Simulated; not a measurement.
# From HSE06 to G0W0: Nb2Sn2O7 (Fd-3m)

How far does one-shot GW move the HSE06 gap of Nb2Sn2O7 (Fd-3m)?

Method: HSE06, then G0W0 on it, plane waves, PAW, in the unnamed code.

**The experiments to reproduce.**

- Gap 2.6 eV: optical absorption-edge onset (lowest of the four compounds), not Tauc gap; UV-vis transmission and reflection; 300 K; film (relaxed epitaxial (111) film by pulsed laser deposition; approximate value) on Y-stabilized ZrO2 (111) (“Trends in Bandgap of Epitaxial textitA2textitB2O7 (textitA = Sn, Pb; textitB = Nb, Ta) Films Fabricated by Pulsed Laser Deposition”, 2022, arxiv:2207.00434).

In doubt: masses and optical values from hybrid runs of this build are listed as unsure (step 3), which bears on the screening that GW takes from such a start.

## (1) The starting structure

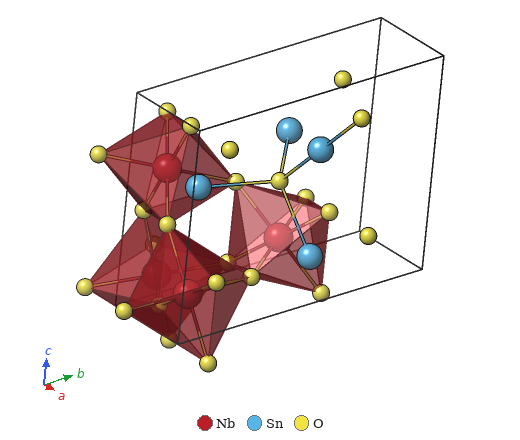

The cell as given, slightly off an axis (niobium red, tin blue, oxygen yellow). Bonds to atoms that aren't drawn are left out. Some periodic images of atoms are drawn too.

The cell and positions are those that the Materials Project relaxed with its own functionals (PBE, PBE+U or r2SCAN), kept fixed. The default PAW set here is soft_2. Its files were made with PBE.

## (2) The starting point: HSE06

The screened hybrid is the usual rung above semilocal functionals: a quarter of exact exchange, cut off beyond a few ångström.

This step: DFT, HSE06, plane waves, PAW.

input.yaml

```yaml
crystal:
  lattice:
    - [0.0, 5.380295, 5.380295]
    - [5.380295, 0.0, 5.380295]
    - [5.380295, 5.380295, 0.0]
  atoms:
    - { symbol: Nb, position: [0.125, 0.125, 0.125] }
    - { symbol: Nb, position: [0.625, 0.125, 0.125] }
    - { symbol: Nb, position: [0.125, 0.125, 0.625] }
    - { symbol: Nb, position: [0.125, 0.625, 0.125] }
    - { symbol: Sn, position: [0.625, 0.625, 0.125] }
    - { symbol: Sn, position: [0.625, 0.625, 0.625] }
    - { symbol: Sn, position: [0.125, 0.625, 0.625] }
    - { symbol: Sn, position: [0.625, 0.125, 0.625] }
    - { symbol: O, position: [0.061003, 0.438997, 0.061003] }
    - { symbol: O, position: [0.061003, 0.061003, 0.438997] }
    - { symbol: O, position: [0.811003, 0.188997, 0.811003] }
    - { symbol: O, position: [0.061003, 0.438997, 0.438997] }
    - { symbol: O, position: [0.188997, 0.811003, 0.188997] }
    - { symbol: O, position: [0.438997, 0.061003, 0.061003] }
    - { symbol: O, position: [0.188997, 0.188997, 0.811003] }
    - { symbol: O, position: [0.188997, 0.811003, 0.811003] }
    - { symbol: O, position: [0.75, 0.75, 0.75] }
    - { symbol: O, position: [0.811003, 0.188997, 0.188997] }
    - { symbol: O, position: [0.438997, 0.438997, 0.061003] }
    - { symbol: O, position: [0.811003, 0.811003, 0.188997] }
    - { symbol: O, position: [0.5, 0.5, 0.5] }
    - { symbol: O, position: [0.438997, 0.061003, 0.438997] }
kpoints:
  mp_grid: { grid: [2, 2, 2] }
  band_path:
    path:
      - [0.0, 0.0, 0.0]
      - [0.5, 0.0, 0.5]
      - [0.625, 0.25, 0.625]
      - [0.375, 0.375, 0.75]
      - [0.5, 0.5, 0.5]
      - [0.5, 0.25, 0.75]
    npoints: 1
hamiltonian:
  xc: hse06
scf:
  occupations: { method: fixed }
  n_extra_bands: 11
output:
  eigenvalues: true
```

Command:

```sh
dft run input.yaml --threads 24 --pin off --max-ram 82944MiB --backend cuda --events-out ev --progress --plain --runs-dir out --devices 1 --max-vram 78GiB
```

Numbers of over 12 decimals in the logs are rounded to 6 here.

Log:

```text
scf.n_extra_bands = 11 over 96 filled bands (N_el = 192.0): the run solves 107 bands
GPUs: using 1 of 1 available (devices: 1).
Engine: dft, aarch64-unknown-linux-gnu
Pseudopotentials: kind: paw
Pseudopotential: Nb, paw, valence charge 13, recommended cutoff 420 eV (normal), Nb.paw
Pseudopotential: Sn, paw, valence charge 14, recommended cutoff 420 eV (normal), Sn.paw
Pseudopotential: O, paw, valence charge 6, recommended cutoff 420 eV (normal), O.paw
Functional definition: HSE06
  parameter a = 0.25
  parameter omega = 0.11/bohr
  exchange = pbe_x - a*pbe_x_sr(omega) + a*exact_x_sr(omega)
  correlation = pbe_c
davidson cushion auto → on  (no smearing: the cushion is to keep the highest requested band from converging to the state above it; pin scf.eigensolver.cushion to override)
[...]
Crystal: 22 atoms, lattice volume = 311.493 Å³
Basis set: ecut = 420 eV, 6081 PW (Γ)
Bands: 107, of which v1, the nominal top of the filled ones, is band 96 counted from 1 (95 counted from 0)
Symmetry: 48 space group operations
Space group: Fd-3m (ITA 227), of the structure as read, at distance tolerance 6.8e-5 Å
k-points: 3 of 8
Non-local potential: Nb, projectors of the file, l = 0: 3, l = 1: 2, l = 2: 2, l = 3: 1
Non-local potential: Sn, projectors of the file, l = 0: 2, l = 1: 2, l = 2: 2, l = 3: 2
Non-local potential: O, projectors of the file, l = 0: 2, l = 1: 2, l = 2: 1
PAW form: soft (Blöchl's): semilocal exchange-correlation on the pseudo side does not see the compensation charge
PAW frozen core: Nb, regenerated for the run's functional, and the local potential with it (the file was generated under x = pbe(κ = 0.804, μ = 0.219515), c = pbe(β = 0.066725))
PAW frozen core: Sn, regenerated for the run's functional, and the local potential with it (the file was generated under x = pbe(κ = 0.804, μ = 0.219515), c = pbe(β = 0.066725))
PAW frozen core: O, regenerated for the run's functional, and the local potential with it (the file was generated under x = pbe(κ = 0.804, μ = 0.219515), c = pbe(β = 0.066725))
PAW one-centre angular grid: Nb, 590 points (default); XC on 64 Gauss nodes
PAW one-centre angular grid: Sn, 590 points (default); XC on 64 Gauss nodes
PAW one-centre angular grid: O, 110 points (default); XC on 96 Gauss nodes
Initial density: superposition of atomic densities (neutral atoms: chi_scale 0, normalization atom), corrected by the library's trained network
Initial wavefunctions: pseudopotential atomic-orbital guess
[...]
Functional: x = pbe(κ = 0.804, μ = 0.219515), c = pbe(β = 0.066725), warm-up for x = pbe(κ = 0.804, μ = 0.219515) + 0.25 (exact − pbe) at short range (hse, ω = 0.207870 Å⁻¹), c = pbe(β = 0.066725); HSE06 as pw.x's `hse` composes it (authors' and Libxc's form: `xc: wpbeh`)
SCF iter   1: F=—  HF=-50261.027166 eV  |F-HF|=—  |Δ(HF+E_count)|=         —  Δρ=6.63e-3  dr2=2.89e-1  ethr=1.77e-3  ⟨swp⟩=5.7  Hψ=1468  notcnv=0
preconditioner: auto → none  [insulator: Δε(μ)=1.174 eV  Ē_g=12.604 eV  n_scr=64 (ndim 8)  ℏωp=26.6 eV  f_vac=0.037]
SCF iter   2: F=—  HF=-50261.098818 eV  |F-HF|=—  |Δ(HF+E_count)|=   7.17e-2  Δρ=1.31e-2  dr2=7.58e-1  ethr=1.51e-4  ⟨swp⟩=4.3  Hψ=962  notcnv=0
[...]
SCF iter   6: F=-50260.979222 eV  HF=-50260.979233 eV  |F-HF|=1.09e-5  |Δ(HF+E_count)|=   5.45e-5  Δρ=1.16e-4  dr2=2.94e-5  ethr=2.02e-7  ⟨swp⟩=3.3  Hψ=766  notcnv=0
SCF 1 stopped early in 6 iterations: F = -50260.979222 eV  dr2 = 2.94e-5
  greatest PAW one-centre occupation: 0.999 electrons in one spin orbital (limit 2), on the Nb atom at site 1 (counted from 0), in its partial waves of l = 0
[...]
Exchange kernel: α = 0.2500, screened, ω = 0.2079 Å⁻¹, Wigner–Seitz truncation, v(0) = 1018.8295 eV·Å³, q-mesh 2×2×2, nearest image of the exchange supercell L = 15.22 Å, pair-density grid 32×32×32, without the augmentation charges, whose exchange is taken in its separable form by FFT convolution over the k-point mesh (sized by the pseudopotential files, 45×45×45 at the most), smooth part of the exact exchange by density-matrix convolution in up to 2.20 GiB of GPU memory as planned if the GPU has room (build and FFT work areas not counted)
Frozen-core exchange: fock
SCF iter   1: F=—  HF=-50281.165235 eV  |F-HF|=—  |Δ(HF+E_count)|=         —  Δρ=1.73e-2  dr2=1.73e0  ethr=1.53e-7  ⟨swp⟩=10.0  Hψ=2042  notcnv=0
preconditioner: auto → none  [insulator: Δε(μ)=2.072 eV  Ē_g=14.944 eV  n_scr=64 (ndim 8)  ℏωp=26.6 eV  f_vac=0.036]
SCF iter   2: F=—  HF=-50280.984667 eV  |F-HF|=—  |Δ(HF+E_count)|=   1.81e-1  Δρ=1.85e-2  dr2=1.35e0  ethr=1.53e-7  ⟨swp⟩=8.0  Hψ=1944  notcnv=0
[...]
SCF iter   7: F=-50280.828153 eV  HF=-50280.828177 eV  |F-HF|=2.40e-5  |Δ(HF+E_count)|=   8.23e-5  Δρ=1.60e-4  dr2=6.23e-5  ethr=1.53e-7  ⟨swp⟩=3.0  Hψ=721  notcnv=0
SCF 2 stopped early in 7 iterations: F = -50280.828153 eV  dr2 = 6.23e-5
  greatest PAW one-centre occupation: 0.999 electrons in one spin orbital (limit 2), on the Nb atom at site 0 (counted from 0), in its partial waves of l = 0
hybrid outer 1: dexx = +1.397e-1 eV, tail = 9.79e-4 eV
[...]
Exchange kernel: α = 0.2500, screened, ω = 0.2079 Å⁻¹, Wigner–Seitz truncation, v(0) = 1018.8295 eV·Å³, q-mesh 2×2×2, nearest image of the exchange supercell L = 15.22 Å, pair-density grid 32×32×32, without the augmentation charges, whose exchange is taken in its separable form by FFT convolution over the k-point mesh (sized by the pseudopotential files, 45×45×45 at the most), smooth part of the exact exchange by density-matrix convolution in up to 2.20 GiB of GPU memory as planned if the GPU has room (build and FFT work areas not counted)
Frozen-core exchange: fock
SCF iter   1: F=—  HF=-50280.821094 eV  |F-HF|=—  |Δ(HF+E_count)|=         —  Δρ=2.02e-4  dr2=1.49e-4  ethr=2.55e-6  ⟨swp⟩=4.0  Hψ=737  notcnv=0
[...]
SCF iter   6: F=-50280.821111 eV  HF=-50280.821111 eV  |F-HF|=1.39e-8  |Δ(HF+E_count)|=   2.96e-7  Δρ=2.31e-6  dr2=2.71e-8  ethr=7.67e-12  ⟨swp⟩=3.7  Hψ=1525  notcnv=0
SCF 3 converged in 6 iterations: F = -50280.821111 eV  dr2 = 2.71e-8
[...]
hybrid outer 2: dexx = +3.129e-5 eV, tail = 1.07e-6 eV, Δε = 1.15e-2 eV (about 4.81e-4 eV left of the loop's levels)
[...]
Frozen-core exchange: fock
SCF iter   1: F=—  HF=-50280.821101 eV  |F-HF|=—  |Δ(HF+E_count)|=         —  Δρ=3.09e-6  dr2=3.89e-8  ethr=2.78e-9  ⟨swp⟩=4.0  Hψ=768  notcnv=0
[...]
iter 2 solved again at ethr=1.00e-12 eV; its pass at ethr=1.69e-11 eV (dr2=6.33e-10 eV) is discarded
SCF iter   2: F=-50280.821101 eV  HF=-50280.821101 eV  |F-HF|=2.40e-10  |Δ(HF+E_count)|=   4.48e-9  Δρ=6.29e-7  dr2=6.91e-9  ethr=2.69e-12 (applied; sched 1.00e-12)  ⟨swp⟩=2.0  Hψ=1656  notcnv=0
SCF 4 converged in 2 iterations: F = -50280.821101 eV  dr2 = 6.91e-9
[...]
hybrid outer 3: dexx = +3.513e-8 eV, tail = 1.53e-8 eV, Δε = 9.54e-5 eV (about 1.42e-5 eV left of the loop's levels)
[...]
NSCF: frozen V_eff on 6 k-points
hybrid SCF converged: 3 outer / 15 inner (+6 warm-up), last move |dexx| = 3.51e-8 eV, tail = 1.53e-8 eV
Stability not checked: this state was not tested for a lower state beside it, because the functional holds exact exchange (a hybrid, or Hartree-Fock), whose exchange loop this test does not read (fock_operator; see scf.lower_state_search)
Free energy (F): -50280.821101 eV
Frozen-core exchange: fock
Harris-Foulkes:  -50280.821101 eV  (|F-HF|=2.40e-10)
Internal energy: -50280.821101 eV  (E = F + TS)
E sigma→0 (E₀):  -50280.821101 eV
Fermi energy:    9.416227 eV
--- Per-component energies (eV) ---
  E_band       = -1460.637732
  E_kinetic    = 4746.732145
  E_local      = -11935.956181  (includes V_loc(G=0)·N_el)
  E_nonlocal   = 961.867060
  E_hartree    = 4996.742276
  E_xc         = -2593.614903
  E_vxc        = -2030.548313  (∫ρ·V_xc dr)
  E_exx        = -557.443037  (= α·E_x^exact, valence–valence)
  E_paw        = -31153.908348  (= ΣΔE_a)
  E_vpaw       = -2081.366274  (= ΣTr[D̂ρ^β])
  E_aug_tail   = 0.033520  (compensation charges beyond the density's cutoff)
  E_ewald      = -14744.265601
  E_core_change = -1.008033  (= ΣΔE_core)
  E_smearing   = -0.000000  (= −TS)
  E_closure    = -0.000000  (closes the sum)
  Σ components = -50280.821101   (vs F -50280.821101, Δ=0.00e0)
--- Band table (eV) ---
  k-point 0: bands = ["-51.3802", "-51.3704", "-51.3704", "-51.3704", "-26.1735", "-26.1323", "-26.1323", "-26.1323", "-26.1148", "-26.1148", "-25.9670", "-25.9670", "-25.9670", "-25.9197", "-25.9197", "-25.9197", "-13.7570", "-13.5934", "-13.5934", "-13.5882", "-13.5882", "-13.5882", "-13.5514", "-13.5514", "-13.5514", "-13.4702", "-13.4702", "-13.4702", "-13.4548", "-13.4548", "-13.4216", "-13.4216", "-13.4216", "- [...]
  k-point 1: bands = ["-51.3778", "-51.3729", "-51.3704", "-51.3704", "-26.1524", "-26.1235", "-26.1235", "-26.0521", "-26.0469", "-26.0469", "-26.0380", "-26.0380", "-26.0250", "-25.9670", "-25.9275", "-25.9275", "-13.6788", "-13.5845", "-13.5845", "-13.5814", "-13.5746", "-13.5746", "-13.5616", "-13.5616", "-13.5512", "-13.5209", "-13.4629", "-13.4629", "-13.4587", "-13.4424", "-13.4424", "-13.4364", "-13.4364", "- [...]
  k-point 2: bands = ["-51.3753", "-51.3753", "-51.3704", "-51.3704", "-26.1327", "-26.1327", "-26.0522", "-26.0522", "-26.0416", "-26.0416", "-26.0395", "-26.0395", "-26.0324", "-26.0324", "-25.9368", "-25.9368", "-13.6000", "-13.6000", "-13.5820", "-13.5820", "-13.5727", "-13.5727", "-13.5679", "-13.5679", "-13.5594", "-13.5594", "-13.4566", "-13.4566", "-13.4482", "-13.4482", "-13.4383", "-13.4383", "-13.4361", "- [...]
```

Run time: 7.8 s. Hardware: 1 × NVIDIA GB200 (shared by 2 runs) with 24 threads of Arm Neoverse V2, shared host; peak memory 1.7 GiB; 75 s of CPU time.

This step gave:

```
gap                     : 1.481 eV
valence top at          : L
conduction bottom at    : Γ
least direct gap        : 1.726 eV
exact-exchange fraction : 0.25
```

The gap is indirect, with the least direct gap 0.25 eV higher.

## (3) G0W0 on the 2×2×2 mesh

G0W0 replaces the xc potential by the self-energy, built once from these orbitals. Only a window of levels is corrected, while the sums run over the empty bands that the input names.

This step: G0W0 on HSE06, plane waves, PAW.

Changes to input.yaml since step 2:

```diff
@@ -30,11 +30,2 @@
   mp_grid: { grid: [2, 2, 2] }
-  band_path:
-    path:
-      - [0.0, 0.0, 0.0]
-      - [0.5, 0.0, 0.5]
-      - [0.625, 0.25, 0.625]
-      - [0.375, 0.375, 0.75]
-      - [0.5, 0.5, 0.5]
-      - [0.5, 0.25, 0.75]
-    npoints: 1
 hamiltonian:
@@ -43,4 +34,7 @@
   occupations: { method: fixed }
-  n_extra_bands: 11
-output:
-  eigenvalues: true
+gw:
+  n_empty_bands: 432
+  ecut_chi: 72
+  qp_bands: [v4, c4]
+  qp_kpoints: band_edges
+  screening: { model: contour_deformation }
```

Log:

```text
GPUs: using 1 of 1 available (devices: 1).
[...]
Crystal: 22 atoms, lattice volume = 311.493 Å³
Basis set: ecut = 420 eV, 6081 PW (Γ)
Bands: 118, of which v1, the nominal top of the filled ones, is band 96 counted from 1 (95 counted from 0)
[... 1 set-up line as in the run before ...]
[...]
k-points: 3 of 8
[...]
SCF iter   1: F=—  HF=-50261.029771 eV  |F-HF|=—  |Δ(HF+E_count)|=         —  Δρ=6.53e-3  dr2=2.84e-1  ethr=1.77e-3  ⟨swp⟩=6.0  Hψ=1596  notcnv=0
[...]
SCF iter   2: F=—  HF=-50261.093417 eV  |F-HF|=—  |Δ(HF+E_count)|=   6.36e-2  Δρ=1.27e-2  dr2=7.22e-1  ethr=1.48e-4  ⟨swp⟩=5.0  Hψ=1038  notcnv=0
[...]
SCF iter   6: F=-50260.979213 eV  HF=-50260.979237 eV  |F-HF|=2.41e-5  |Δ(HF+E_count)|=   2.53e-5  Δρ=1.29e-4  dr2=4.20e-5  ethr=1.39e-7  ⟨swp⟩=3.0  Hψ=862  notcnv=0
SCF 1 stopped early in 6 iterations: F = -50260.979213 eV  dr2 = 4.20e-5
[...]
Frozen-core exchange: fock
[...]
hybrid outer 1: dexx = +1.143e-1 eV, tail = 5.62e-4 eV
[...]
SCF 3 converged in 6 iterations: F = -50280.821104 eV  dr2 = 5.18e-9
[...]
guard bands above this table: 11 of the run's 118 bands. The solve was not asked for them (output.publish_guard_bands: true or output.eigenvalues: true publishes all)
--- G₀W₀: contour deformation, 7 samples at zero and on the imaginary axis and 2 off it, 8 q-points, 432 empty bands' worth ---
  eigenvalues of the whole cell's RPA ε∞ on this k-mesh (on a slab, of 1 + 4πα/V) = 8.0925, 8.0925, 8.0925; static W/v taken at q = 0 is 0.123571
  bands read: the sum over 528 bands ends inside a degenerate multiplet in 1 slot, whose members it reads at an even weight; the widest, k=0: bands 527 to 529 (counted from 1) at 2/3 each
  gw.qp_kpoints: band_edges: 3 of 3 stored k-points solved, in 1 pass; an edge of the gap read off the rows below is read off those points alone
    ik  band        ε_KS         Σx   Σc(E_QP)       V_xc       Z   E_QP_lin       E_QP  E_QP is
     0    93      6.1748   -25.7824     4.6882   -21.8485  0.7324     6.9203     6.9291  root
     0    94      9.1656   -21.4842     2.5679   -19.2749  0.7520     9.5214     9.5243  root
     0    95      9.1656   -21.4842     2.5679   -19.2749  0.7520     9.5214     9.5243  root
     0    96      9.1656   -21.4842     2.5679   -19.2749  0.7520     9.5214     9.5243  root
     0    97     10.8971   -13.5287    -4.7623   -18.8930  0.7546    11.5113    11.4991  root
     0    98     10.8971   -13.5287    -4.7623   -18.8930  0.7546    11.5113    11.4991  root
     0    99     11.2489   -13.5171    -4.9917   -19.1051  0.7496    11.8579    11.8452  root
     0   100     11.2489   -13.5171    -4.9917   -19.1051  0.7496    11.8579    11.8452  root
     1    93      7.7088   -21.5894     2.6811   -19.2603  0.7494     8.0580     8.0609  root
     1    94      8.3192   -20.6866     2.5066   -18.4823  0.7427     8.6184     8.6216  root
     1    95      9.4162   -21.3964     2.3148   -19.4539  0.7574     9.7857     9.7884  root
     1    96      9.4162   -21.3964     2.3148   -19.4539  0.7574     9.7857     9.7884  root
     1    97     11.1421   -13.3916    -4.6866   -18.6559  0.7502    11.7320    11.7198  root
     1    98     11.1421   -13.3916    -4.6866   -18.6559  0.7502    11.7320    11.7198  root
     1    99     11.1691   -13.0659    -4.7732   -18.3899  0.7498    11.7310    11.7199  root
     1   100     11.3631   -12.9871    -5.0361   -18.5708  0.7478    11.9219    11.9107  root
     2    93      8.0804   -20.8975     2.3971   -18.8106  0.7424     8.3859     8.3906  root
     2    94      8.0804   -20.8975     2.3971   -18.8106  0.7424     8.3859     8.3906  root
     2    95      9.3846   -21.0308     2.1813   -19.2006  0.7585     9.7331     9.7356  root
     2    96      9.3846   -21.0308     2.1813   -19.2006  0.7585     9.7331     9.7356  root
     2    97     11.1184   -12.8010    -4.7602   -18.0950  0.7522    11.6623    11.6521  root
     2    98     11.1184   -12.8010    -4.7602   -18.0950  0.7522    11.6623    11.6521  root
     2    99     11.3987   -13.1965    -4.8872   -18.6314  0.7450    11.9583    11.9464  root
     2   100     11.3987   -13.1965    -4.8872   -18.6314  0.7450    11.9583    11.9464  root
```

Elapsed: 16 s, on 1 × NVIDIA GB200 (shared by 2 runs) with 24 threads; peak memory 2.1 GiB.

This step gave:

* bands summed: 528
* RPA ε∞ on this mesh (eigenvalues): 8.092, 8.092, 8.092
* plane waves in the screening matrix: 411
* q-points in the mesh: 8
* G0W0 gap on the mesh: 1.711 eV
* k of the valence top: 0, 0, -0.5
* k of the conduction bottom: 0, 0, 0
* starting gap on the mesh: 1.481 eV
* Z at the valence top: 0.7574
* Z at the conduction bottom: 0.7546
* least direct G0W0 gap on the computed points: 1.917 eV

The gap on the mesh goes from 1.48 eV to 1.71 eV, a correction of +0.23 eV. Between the two edge states, bare exchange in place of the xc potential would open the gap by 7.31 eV, and correlation takes back 7.08 eV.

Limits: finite bands, cutoff and mesh; no spin-orbit coupling; coarse k mesh. v1 is the top filled band, c1 the lowest empty one. Levels before and after the correction, in eV, zero at the valence-band top of each column:

```csv
,conduction bottom,valence top
HSE06,1.48,0.00
G0W0,1.71,0.00
```

```csv
,level,occupation,energy (eV)
HSE06,Γ v3-v1,2,-0.251
HSE06,Γ c1-c2,0,1.481
HSE06,Γ c3,0,1.833
HSE06,(0 0 -0.5) v3,2,-1.097
HSE06,(0 0 -0.5) v2-v1,2,0.000
HSE06,(0 0 -0.5) c1-c2,0,1.726
HSE06,(0 0 -0.5) c3,0,1.753
G0W0,Γ v3-v1,2,-0.264
G0W0,Γ c1-c2,0,1.711
G0W0,Γ c3,0,2.057
G0W0,(0 0 -0.5) v3,2,-1.167
G0W0,(0 0 -0.5) v2-v1,2,0.000
G0W0,(0 0 -0.5) c1-c2,0,1.931
G0W0,(0 0 -0.5) c3,0,1.931
```

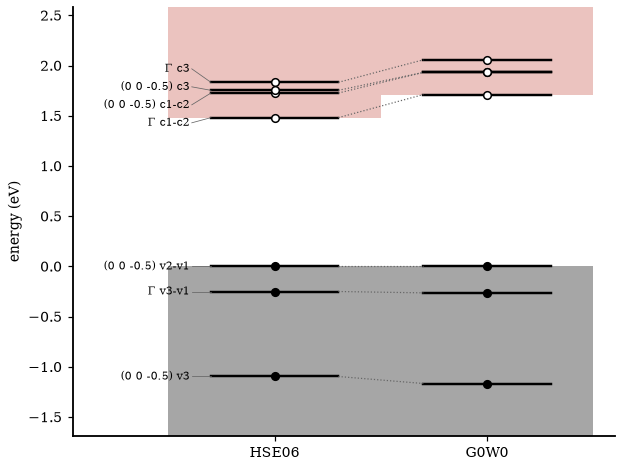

Levels before and after the correction. Shaded: valence and conduction bands. Filled marks are occupied levels, open marks empty ones.

The parts of the quasiparticle energy at the two band edges (eV; QP = start + Σx + Σc − Vxc):

```csv
run,edge,start,Σx,Σc,Vxc,Z,QP
G0W0,valence top,9.42,-21.40,2.31,-19.45,0.76,9.79
G0W0,conduction bottom,10.90,-13.53,-4.76,-18.89,0.75,11.50
```

For a hybrid start, Vxc holds its share of exact exchange.

## (4) What came out

```json
{
 "HSE06 gap": "1.48 eV, indirect",
 "G0W0 gap on the mesh": "1.71 eV, from k = (0.000, 0.000, -0.500) to k = Γ",
 "GW settings": "2×2×2 mesh, 432 empty bands, screening to 72 eV",
 "known limits": "not at the basis limit; no spin-orbit coupling; coarse k mesh"
}
```

G0W0 changes the gap by +0.23 eV, from 1.48 eV to 1.71 eV on the mesh: the valence edge shifts by +0.37 eV and the conduction edge by +0.60 eV on the run's own scale. Z is 0.76 and 0.75 at the edges, as usual for well-defined quasiparticles. The GW step took 16 s, about 2.1 times the 7.8 s of the HSE06 step. Bands and cutoff are finite, so the gap is not at the basis limit. The miss can reach some tenths of an eV and take either sign; the mesh is an error of its own. Against experiment, by G0W0@HSE06: the gap of 1.71 eV lies −0.89 eV from the measured 2.6 eV (optical, 300 K, on Y-stabilized ZrO2 (111), 2022). An exciton line or allowed optical edge lies below the quasiparticle gap by the binding energy; a forbidden edge can push the onset above it. The calculation has static nuclei and no excitons; a measured gap holds zero-point and thermal motion, which mostly lowers it. The 2×2×2 mesh is coarse for this cell (its supercell is 15 Å along the shortest edge). The RPA ε∞ on it, from the HSE06 start, is 8.09; such meshes misread the long-range screening, most where the gap is narrow. The many-body steps are scalar-relativistic: spin-orbit coupling is not in them.

[Paths, hosts, dates, memory and timing lines, banners, echoed tables and standing remarks are left out of the program output.]

[Logs are printed without paths, hosts, clocks, repeated set-up lines and the standing remarks that a program may print on its own settings, such as how far it seeks lower states.]

[Runs of the session that timed out or met a known fault of the program may be left out.]

[Cells called generated may have been cut or substituted from an entry of the Crystallography Open Database or the Materials Project.]

[Hosts, paths, dates, database ids (printed as entryN), source tags and the programs' standing remarks are cut or masked in the printed files.]
